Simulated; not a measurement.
**Si_i (8-fold void) in SiO2 (P3_221), charge +1**

How does the lattice of SiO2 (P3_221) respond to Si_i (8-fold void) at charge +1, and which states lie at the filling edge? The model is a cell of 72 host atoms with 1 Si put in.

Main program and level: unnamed code; plane-wave PAW DFT, PBEsol; relaxation and single points of a defect supercell at fixed charge in a uniform background.

### 1. Starting point

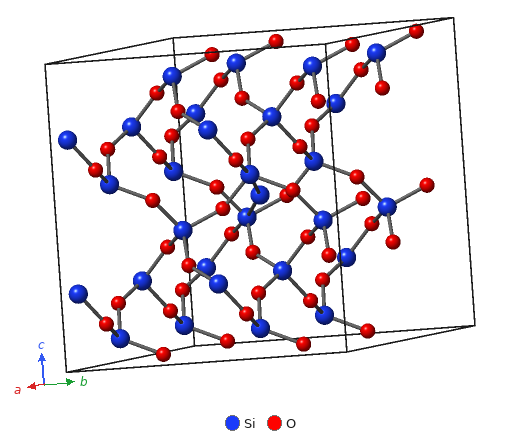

The starting structure, seen slightly off an axis (silicon blue, oxygen red). Some periodic images of atoms are drawn too.

The cell holds 73 atoms: 25 Si and 48 O. Its edges and angles: a = 9.896 Å, b = 9.896 Å, c = 10.882 Å, α = 90.0°, β = 90.0°, γ = 120.0°. It derives from SiO2 (space group P3_221). Nearest the centre at fractional (1.000, 0.174, 0.417): Si73 at 0.00 Å, O53 at 2.28 Å, O4 at 2.28 Å, O59 at 2.28 Å, O7 at 2.28 Å, O15 at 2.39 Å, O45 at 2.39 Å, Si11 at 2.48 Å. The cell carries charge +1.

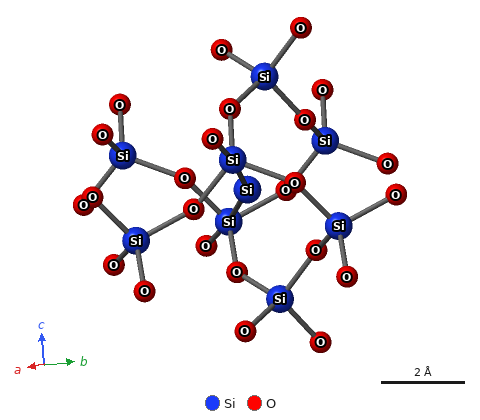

The atoms within 5 Å of the centre.

Known beforehand: the electronic dielectric constant, (2.49, 2.49, 2.52), and the static one, (4.63, 4.63, 4.85), from a response run on this crystal (DFPT, PBEsol) at that run's own cell.

The cell's shortest repeat is 9.9 Å.

The total moment is held at 1 μB.

### 2. Relaxing the atoms, PBEsol

Each atom starts 0.05 Å or so off its site in a random direction: a symmetric start keeps its symmetry, and would miss off-centre moves and Jahn–Teller distortions. Forces are taken at one point at (¼, ¼, ¼). The cell holds 1 electron fewer than the neutral one, with a uniform background that keeps it neutral on the whole. The electron count is odd, so at least one spin is unpaired; this run locks the moment at 1 μB.

qp1_M1.relax/input.yaml reads:

```yaml
crystal:
  lattice:
    - [9.89647401, 0.0, 0.0]
    - [-4.94823701, 8.5705979, 0.0]
    - [0.0, 0.0, 10.88248217]
  atoms:
    - { symbol: Si, position: [0.0, 0.23513139, 0.16666667] }
    - { symbol: Si, position: [0.26486861, 0.26486861, 0.0] }
    - { symbol: Si, position: [0.23513139, 0.0, 0.33333333] }
    - { symbol: O, position: [0.07267881, 0.36643258, 0.27399048] }
    - { symbol: O, position: [0.29375378, 0.42732119, 0.44065715] }
    - { symbol: O, position: [0.13356742, 0.20624622, 0.10732382] }
    - { symbol: O, position: [0.20624622, 0.13356742, 0.39267618] }
    - { symbol: O, position: [0.42732119, 0.29375378, 0.05934285] }
    - { symbol: O, position: [0.36643258, 0.07267881, 0.22600952] }
    - { symbol: Si, position: [0.0, 0.23513139, 0.66666667] }
    - { symbol: Si, position: [0.26486861, 0.26486861, 0.5] }
    - { symbol: Si, position: [0.23513139, 0.0, 0.83333333] }
    - { symbol: O, position: [0.07267881, 0.36643258, 0.77399048] }
    - { symbol: O, position: [0.29375378, 0.42732119, 0.94065715] }
    - { symbol: O, position: [0.13356742, 0.20624622, 0.60732382] }
    - { symbol: O, position: [0.20624622, 0.13356742, 0.89267618] }
    - { symbol: O, position: [0.42732119, 0.29375378, 0.55934285] }
    - { symbol: O, position: [0.36643258, 0.07267881, 0.72600952] }
    - { symbol: Si, position: [0.0, 0.73513139, 0.16666667] }
    - { symbol: Si, position: [0.26486861, 0.76486861, 0.0] }
    - { symbol: Si, position: [0.23513139, 0.5, 0.33333333] }
    - { symbol: O, position: [0.07267881, 0.86643258, 0.27399048] }
    - { symbol: O, position: [0.29375378, 0.92732119, 0.44065715] }
    - { symbol: O, position: [0.13356742, 0.70624622, 0.10732382] }
    - { symbol: O, position: [0.20624622, 0.63356742, 0.39267618] }
    - { symbol: O, position: [0.42732119, 0.79375378, 0.05934285] }
    - { symbol: O, position: [0.36643258, 0.57267881, 0.22600952] }
    - { symbol: Si, position: [0.0, 0.73513139, 0.66666667] }
    - { symbol: Si, position: [0.26486861, 0.76486861, 0.5] }
    - { symbol: Si, position: [0.23513139, 0.5, 0.83333333] }
    - { symbol: O, position: [0.07267881, 0.86643258, 0.77399048] }
    - { symbol: O, position: [0.29375378, 0.92732119, 0.94065715] }
    - { symbol: O, position: [0.13356742, 0.70624622, 0.60732382] }
    - { symbol: O, position: [0.20624622, 0.63356742, 0.89267618] }
    - { symbol: O, position: [0.42732119, 0.79375378, 0.55934285] }
    - { symbol: O, position: [0.36643258, 0.57267881, 0.72600952] }
    - { symbol: Si, position: [0.5, 0.23513139, 0.16666667] }
    - { symbol: Si, position: [0.76486861, 0.26486861, 0.0] }
    - { symbol: Si, position: [0.73513139, 0.0, 0.33333333] }
    - { symbol: O, position: [0.57267881, 0.36643258, 0.27399048] }
    - { symbol: O, position: [0.79375378, 0.42732119, 0.44065715] }
    - { symbol: O, position: [0.63356742, 0.20624622, 0.10732382] }
    - { symbol: O, position: [0.70624622, 0.13356742, 0.39267618] }
    - { symbol: O, position: [0.92732119, 0.29375378, 0.05934285] }
    - { symbol: O, position: [0.86643258, 0.07267881, 0.22600952] }
    - { symbol: Si, position: [0.5, 0.23513139, 0.66666667] }
    - { symbol: Si, position: [0.76486861, 0.26486861, 0.5] }
    - { symbol: Si, position: [0.73513139, 0.0, 0.83333333] }
    - { symbol: O, position: [0.57267881, 0.36643258, 0.77399048] }
    - { symbol: O, position: [0.79375378, 0.42732119, 0.94065715] }
    - { symbol: O, position: [0.63356742, 0.20624622, 0.60732382] }
    - { symbol: O, position: [0.70624622, 0.13356742, 0.89267618] }
    - { symbol: O, position: [0.92732119, 0.29375378, 0.55934285] }
    - { symbol: O, position: [0.86643258, 0.07267881, 0.72600952] }
    - { symbol: Si, position: [0.5, 0.73513139, 0.16666667] }
    - { symbol: Si, position: [0.76486861, 0.76486861, 0.0] }
    - { symbol: Si, position: [0.73513139, 0.5, 0.33333333] }
    - { symbol: O, position: [0.57267881, 0.86643258, 0.27399048] }
    - { symbol: O, position: [0.79375378, 0.92732119, 0.44065715] }
    - { symbol: O, position: [0.63356742, 0.70624622, 0.10732382] }
    - { symbol: O, position: [0.70624622, 0.63356742, 0.39267618] }
    - { symbol: O, position: [0.92732119, 0.79375378, 0.05934285] }
    - { symbol: O, position: [0.86643258, 0.57267881, 0.22600952] }
    - { symbol: Si, position: [0.5, 0.73513139, 0.66666667] }
    - { symbol: Si, position: [0.76486861, 0.76486861, 0.5] }
    - { symbol: Si, position: [0.73513139, 0.5, 0.83333333] }
    - { symbol: O, position: [0.57267881, 0.86643258, 0.77399048] }
    - { symbol: O, position: [0.79375378, 0.92732119, 0.94065715] }
    - { symbol: O, position: [0.63356742, 0.70624622, 0.60732382] }
    - { symbol: O, position: [0.70624622, 0.63356742, 0.89267618] }
    - { symbol: O, position: [0.92732119, 0.79375378, 0.55934285] }
    - { symbol: O, position: [0.86643258, 0.57267881, 0.72600952] }
    - { symbol: Si, position: [1.0, 0.173757, 0.416667] }
  host:
    repeats: [2, 2, 2]
    atoms:
      - { symbol: Si, position: [0.0, 0.47026278, 0.33333333] }
      - { symbol: Si, position: [0.52973722, 0.52973722, 0.0] }
      # ... 7 more atoms of the perfect host
total_charge: 1
basis:
  ecutwfc: 420
  xc_grid: 2
hamiltonian:
  xc: pbesol
  pseudopotentials: { kind: paw, paw: { folder: soft_1 }, xc_functional: pbe }
kpoints:
  mp_grid: { grid: [1, 1, 1], shift: [0.25, 0.25, 0.25] }
magnetization:
  spin_polarized: true
  initial_magnetization: 1
  spin_locking: { lock_magnetization: hard }
scf:
  occupations: { method: fixed }
  max_iter: 60
output:
  forces: true
  charged_corrections:
    epsilon: [2.49, 2.49, 2.52]
    static_epsilon: [4.63, 4.63, 4.85]
    defect_position: [1.0, 0.173757, 0.416667]
relax:
  f_tol: 0.02
  max_steps: 80
  random_displacement: { amplitude: 0.05, seed: 2108 }
checkpoint:
  write: "../qp1_M1.relax.run"
  compress: false
  write_wavefunctions: true
  write_every: 100000
```

The run is started by

```bash
$ dft run input.yaml --threads 4 --pin off --max-ram 7536MiB --backend cpu --events-out ev --progress --plain --runs-dir out
```

Numbers of over 12 decimals in the logs are rounded to 6 here.

Output:

```text
[... repeated set-up lines and file paths are left out, and long positions are rounded to six places ...]
Engine: dft, aarch64-unknown-linux-gnu
Pseudopotentials: kind: paw
Pseudopotential: Si, paw, valence charge 4, recommended cutoff 420 eV (normal), soft_1/Si.paw
Pseudopotential: O, paw, valence charge 6, recommended cutoff 420 eV (normal), soft_1/O.paw
Functional definition: PBEsol
  exchange = pbesol_x
  correlation = pbesol_c
Crystal: 73 atoms, lattice volume = 923.038 Å³
Basis set: ecut = 420 eV, 18049 PW (Γ), exchange–correlation on 144×144×150 points (8 copies of the dense FFT grid, shifted against one another)
Bands: 267, of which v1, the nominal top of the filled ones, is band 194 counted from 1 (193 counted from 0)
Symmetry: 1 space group operations
k-points: 1
Non-local potential: Si, projectors of the file, l = 0: 2, l = 1: 2, l = 2: 1
Non-local potential: O, projectors of the file, l = 0: 2, l = 1: 2, l = 2: 1
PAW form: soft (Blöchl's): semilocal exchange-correlation on the pseudo side does not see the compensation charge
PAW frozen core: Si, regenerated for the run's functional, and the local potential with it (the file was generated under x = pbe(κ = 0.804, μ = 0.219515), c = pbe(β = 0.066725))
PAW frozen core: O, regenerated for the run's functional, and the local potential with it (the file was generated under x = pbe(κ = 0.804, μ = 0.219515), c = pbe(β = 0.066725))
PAW one-centre angular grid: Si, 110 points (default); XC on 64 Gauss nodes
PAW one-centre angular grid: O, 110 points (default); XC on 64 Gauss nodes
Initial density: superposition of atomic densities (chi_scale 0.1, normalization cell, long waves kept (reshape's long-wave potential 0.28 eV rms))
Starting moments: Σ|m| = 1 μB on 73 of 73 sites
Initial wavefunctions: pseudopotential atomic-orbital guess
Functional: x = pbesol(κ = 0.804, μ = 0.123457), c = pbesol(β = 0.046)
SCF iter   1: F=—  HF=-42573.986317 eV  |F-HF|=—  |Δ(HF+E_count)|=         —  Δρ=6.31e-2 (↑6.27e-2 ↓6.31e-2)  dr2=1.32e2  dr2_m=1.41e-1  M=1.000 μB ∫|m|=1.036 μB  β_m=0.30  ethr=3.10e-3  ⟨swp⟩=5.0  Hψ=1746  notcnv=0  defer=142
preconditioner: auto → Resta (q_TF=auto, 2.360 Å⁻¹)  ε∞=3.2  [insulator: Δε(μ)=1.051 eV  Ē_g=14.022 eV  n_scr=212 (ndim 8)  ℏωp=20.8 eV  f_vac=0.005  ε∞_Penn≈3.2]
spin=Collinear: Resta preconditioning applied to the charge; magnetization (m = ρ↑ − ρ↓) channel mixes plain (no charge-response kernel on spin).
SCF iter   2: F=—  HF=-42543.986347 eV  |F-HF|=—  |Δ(HF+E_count)|=    3.00e1  Δρ=2.96e-2 (↑2.95e-2 ↓2.96e-2)  dr2=3.06e1  dr2_m=7.32e-2  M=1.000 μB ∫|m|=1.034 μB  β_m=0.42  ethr=3.10e-3  ⟨swp⟩=3.0  Hψ=951  notcnv=0  defer=143
SCF iter   3: F=—  HF=-42536.845715 eV  |F-HF|=—  |Δ(HF+E_count)|=    7.14e0  Δρ=1.25e-2 (↑1.25e-2 ↓1.24e-2)  dr2=3.04e0  dr2_m=1.39e-2  M=1.000 μB ∫|m|=1.064 μB  β_m=0.68  ethr=3.10e-3  ⟨swp⟩=3.0  Hψ=842  notcnv=0  defer=143
SCF iter   4: F=—  HF=-42536.649515 eV  |F-HF|=—  |Δ(HF+E_count)|=   1.96e-1  Δρ=1.54e-3 (↑1.54e-3 ↓1.47e-3)  dr2=8.53e-2  dr2_m=2.88e-4  M=1.000 μB ∫|m|=1.079 μB  β_m=0.73  ethr=7.85e-4  ⟨swp⟩=4.0  Hψ=871  notcnv=0  defer=143
SCF iter   5: F=—  HF=-42536.692362 eV  |F-HF|=—  |Δ(HF+E_count)|=   4.28e-2  Δρ=8.49e-4 (↑8.38e-4 ↓8.49e-4)  dr2=2.25e-2  dr2_m=5.03e-5  M=1.000 μB ∫|m|=1.080 μB  β_m=0.72  ethr=2.20e-5  ⟨swp⟩=3.0  Hψ=843  notcnv=0  defer=143
SCF iter   6: F=—  HF=-42536.704786 eV  |F-HF|=—  |Δ(HF+E_count)|=   1.24e-2  Δρ=3.25e-4 (↑3.25e-4 ↓3.11e-4)  dr2=2.96e-3  dr2_m=1.14e-5  M=1.000 μB ∫|m|=1.080 μB  β_m=0.79  ethr=5.81e-6  ⟨swp⟩=3.0  Hψ=790  notcnv=0  defer=143
SCF iter   7: F=—  HF=-42536.707129 eV  |F-HF|=—  |Δ(HF+E_count)|=   2.34e-3  Δρ=1.18e-4 (↑1.18e-4 ↓1.16e-4)  dr2=3.86e-4  dr2_m=8.03e-7  M=1.000 μB ∫|m|=1.080 μB  β_m=0.73  ethr=7.64e-7  ⟨swp⟩=2.0  Hψ=857  notcnv=0  defer=143
SCF iter   8: F=—  HF=-42536.707359 eV  |F-HF|=—  |Δ(HF+E_count)|=   2.30e-4  Δρ=3.92e-5 (↑3.92e-5 ↓3.67e-5)  dr2=4.17e-5  dr2_m=1.53e-7  M=1.000 μB ∫|m|=1.080 μB  β_m=0.75  ethr=9.99e-8  ⟨swp⟩=2.0  Hψ=784  notcnv=0  defer=143
SCF iter   9: F=-42536.707434 eV  HF=-42536.707427 eV  |F-HF|=7.39e-6  |Δ(HF+E_count)|=   6.81e-5  Δρ=1.04e-5 (↑1.04e-5 ↓1.02e-5)  dr2=3.53e-6  dr2_m=9.17e-9  M=1.000 μB ∫|m|=1.080 μB  ethr=2.58e-9  ⟨swp⟩=4.5  Hψ=1608  notcnv=0
SCF 1 converged in 9 iterations: F = -42536.707434 eV  dr2 = 3.53e-6
  greatest PAW one-centre occupation: 0.871 electrons in one spin orbital (limit 2), on the O atom at site 6 (counted from 0), in its partial waves of l = 0
relax step   1: F+E_penalty+E_count = -42536.70743422 eV  Δ(F+E_penalty+E_count) = +0.000e0 eV  max|allowed force component| = 4.600e0 eV/Å  Δτ_max = 0.0000 Å  (9 SCF iters, dr2 threshold 1.00e-5 eV, accepted)
[...]
relax step   2: F+E_penalty+E_count = -42538.89644331 eV  Δ(F+E_penalty+E_count) = -2.189e0 eV  max|allowed force component| = 2.774e0 eV/Å  Δτ_max = 0.0581 Å  (7 SCF iters, dr2 threshold 1.00e-4 eV, accepted)
relax step   3: F+E_penalty+E_count = -42540.65828776 eV  Δ(F+E_penalty+E_count) = -1.762e0 eV  max|allowed force component| = 4.903e-1 eV/Å  Δτ_max = 0.2000 Å  (6 SCF iters, dr2 threshold 1.00e-4 eV, accepted)
[...]
relax step  10: F+E_penalty+E_count = -42540.90453446 eV  Δ(F+E_penalty+E_count) = -2.514e-3 eV  max|allowed force component| = 1.620e-1 eV/Å  Δτ_max = 0.0276 Å  (7 SCF iters, dr2 threshold 8.71e-7 eV, accepted)
relax step  11: F+E_penalty+E_count = -42540.90780776 eV  Δ(F+E_penalty+E_count) = -3.273e-3 eV  max|allowed force component| = 4.697e-2 eV/Å  Δτ_max = 0.0303 Å  (6 SCF iters, dr2 threshold 9.75e-6 eV, accepted)
relax step  12: F+E_penalty+E_count = -42540.90904087 eV  Δ(F+E_penalty+E_count) = -1.233e-3 eV  max|allowed force component| = 2.618e-2 eV/Å  Δτ_max = 0.0146 Å  (8 SCF iters, accepted)
relax step  13: F+E_penalty+E_count = -42540.90960295 eV  Δ(F+E_penalty+E_count) = -5.621e-4 eV  max|allowed force component| = 2.613e-2 eV/Å  Δτ_max = 0.0150 Å  (8 SCF iters, accepted)
relax step  14: F+E_penalty+E_count = -42540.90959208 eV  Δ(F+E_penalty+E_count) = +1.087e-5 eV  max|allowed force component| = 3.061e-2 eV/Å  Δτ_max = 0.0066 Å  (7 SCF iters, rejected (line search))
[...]
relax step  15: F+E_penalty+E_count = -42540.90986942 eV  Δ(F+E_penalty+E_count) = -2.665e-4 eV  max|allowed force component| = 3.653e-3 eV/Å  Δτ_max = 0.0032 Å  (7 SCF iters, accepted)
NSCF: frozen V_eff on 1 k-points
the band table was solved once a step of the walk had ended and its energy, with any forces and stress, was formed, with the checks that follow a solve (2875 applications of the Hamiltonian). They found nothing against the state; [...]
SCF converged after 7 iterations
Stability checked in part: among states of this total moment the steps that led to this state did not find it unstable. No probe was made; neither looks for a lower state of another moment (fixed_total_moment; see scf.lower_state_search)
Magnetization: 1.0000 μB (194.0000 up, 193.0000 down)
Absolute magnetization: 1.0953 μB (∫|ρ↑−ρ↓|, with the PAW one-centre terms)
Spin contamination: 0.0051 ħ² per cell (⟨S²⟩ above its minimum at these occupations)
Per-site moments (μB) at R_I (Å): [(0.000401703, 0.660193), (4.044321059716407e-6, 0.666485), (0.00126019, 0.664764), [... 70 left out ...]
Free energy (F): -42540.909869 eV
Harris-Foulkes:  -42540.909869 eV  (|F-HF|=3.16e-9)
Internal energy: -42540.909869 eV  (E = F + TS)
E sigma→0 (E₀):  -42540.909869 eV
Fermi energy:    5.857968 (↑ 5.857968, ↓ 3.726128) eV
--- Per-component energies (eV) ---
  E_band       = -1650.732092
  E_kinetic    = 9320.942796
  E_local      = -23307.043863  (includes V_loc(G=0)·N_el)
  E_nonlocal   = 3080.002126
  E_hartree    = 8505.139910
  E_xc         = -4808.436983
  E_vxc        = -5571.806603  (∫ρ·V_xc dr)
  E_paw        = -20028.837101  (= ΣΔE_a)
  E_vpaw       = -2183.146144  (= ΣTr[D̂ρ^β])
  E_aug_tail   = 0.039969  (compensation charges beyond the density's cutoff)
  E_ewald      = -15305.199561
  E_core_change = 2.482837  (= ΣΔE_core)
  E_smearing   = -0.000000  (= −TS)
  E_closure    = 0.000000  (closes the sum)
  E_deformation_potential = 11.939890  (in the stress; not in F)
  Σ components = -42540.909869   (vs F -42540.909869, Δ=0.00e0)
--- Forces (eV/Å), atoms counted from 1 ---
  atom   1  Si    -0.00061385    -0.00284750    -0.00135736
  atom   2  Si     0.00087433    -0.00046452    -0.00001395
  [... 1 atom left out ...]
  atom   4  O     -0.00007092     0.00109655     0.00071238
  atom   5  O     -0.00095667     0.00096842    -0.00089561
  [... 1 atom left out ...]
  atom   7  O      0.00129078    -0.00112113     0.00056838
  [... 3 atoms left out ...]
  atom  11  Si    -0.00061998     0.00082371    -0.00114509
  [... 3 atoms left out ...]
  atom  15  O     -0.00157294    -0.00096501     0.00082478
  [... 23 atoms left out ...]
  atom  39  Si    -0.00181739    -0.00035579     0.00046422
  [... 5 atoms left out ...]
  atom  45  O      0.00212673     0.00106473     0.00040416
  [... 7 atoms left out ...]
  atom  53  O     -0.00098176     0.00077421    -0.00041685
  [... 5 atoms left out ...]
  atom  59  O      0.00161096    -0.00258733    -0.00063372
  [... 13 atoms left out ...]
  atom  73  Si    -0.00127119     0.00068863    -0.00101761
  max |Σ_I F_I| component: 4.19e-6 eV/Å
--- Charged-cell corrections in eV (Makov–Payne, q = +1.000 e, ε = [4.630, 4.630, 4.850]) ---
  F (periodic)     = -42540.909869  (uncorrected; the corrections below are reported, never added to it)
  E_corr1          = +0.446651  (monopole, q²α_M/2ε̄L, of the cell on which ε is isotropic)
  F Makov-Payne    = -42540.463218  (F + E_corr1; no measured alignment; for a localised charge, not one spread in a band: unchecked)
  no potential alignment in this run, which stands beside a crystal: run the host's input off dft write-host-input, and read the two finished runs by dft place-levels (neither reads a slab, a wire or a sheet, whose cell leaves a vacuum)
--- Band table (eV) ---
  k-point 0 ↑: bands = ["-17.1370", "-16.9168", "-16.5328", "-16.3698", [... 259 left out ...] "14.1330", "14.1822", "14.2071", "14.2489"]
  k-point 0 ↓: bands = ["-17.1071", "-16.9011", "-16.5156", "-16.3622", [... 259 left out ...] "14.1531", "14.2146", "14.2239", "14.2614"]
--- Relaxed structure (15 steps of the walk, 12 accepted, 0 SCFs on fresh bases) ---
  F+E_penalty+E_count = -42540.90986942 eV   max|allowed force component| = 3.653e-3 eV/Å
  atoms:
    - { symbol: Si, position: [-0.015851, 0.223573, 0.158190] }
    - { symbol: Si, position: [0.256624, 0.264806, 0.000386] }
    [... 1 atom left out ...]
    - { symbol: O, position: [0.068497, 0.337840, 0.287385] }
    - { symbol: O, position: [0.321136, 0.431880, 0.430769] }
    [... 1 atom left out ...]
    - { symbol: O, position: [0.240330, 0.131336, 0.404151] }
    [... 3 atoms left out ...]
    - { symbol: Si, position: [0.281300, 0.270081, 0.503310] }
    [... 3 atoms left out ...]
    - { symbol: O, position: [0.166000, 0.230462, 0.626338] }
    [... 23 atoms left out ...]
    - { symbol: Si, position: [0.718661, -0.011601, 0.330864] }
    [... 5 atoms left out ...]
    - { symbol: O, position: [0.834239, 0.064574, 0.208254] }
    [... 7 atoms left out ...]
    - { symbol: O, position: [0.931951, 0.269712, 0.546992] }
    [... 5 atoms left out ...]
    - { symbol: O, position: [0.759868, 0.890997, 0.429948] }
    [... 13 atoms left out ...]
    - { symbol: Si, position: [1.000635, 0.182251, 0.417236] }
```

It took 6.1 min on 4 threads of Arm Neoverse V1, shared host; peak memory 2.6 GiB.

(Part 1 of 2 ends here.)

[Logs are printed without paths, hosts, clocks, repeated set-up lines and the standing remarks that a program may print on its own settings, such as how far it seeks lower states.]

[Hosts, paths, dates, database ids (printed as entryN), source tags and the programs' standing remarks are cut or masked in the printed files.]

[A defect's name tells the site on which it was built; relaxed atoms can leave that site.]

[For some hosts the program warned that the k-mesh of the response run may be too coarse for force constants and the static dielectric constant; such warnings are not shown here.]
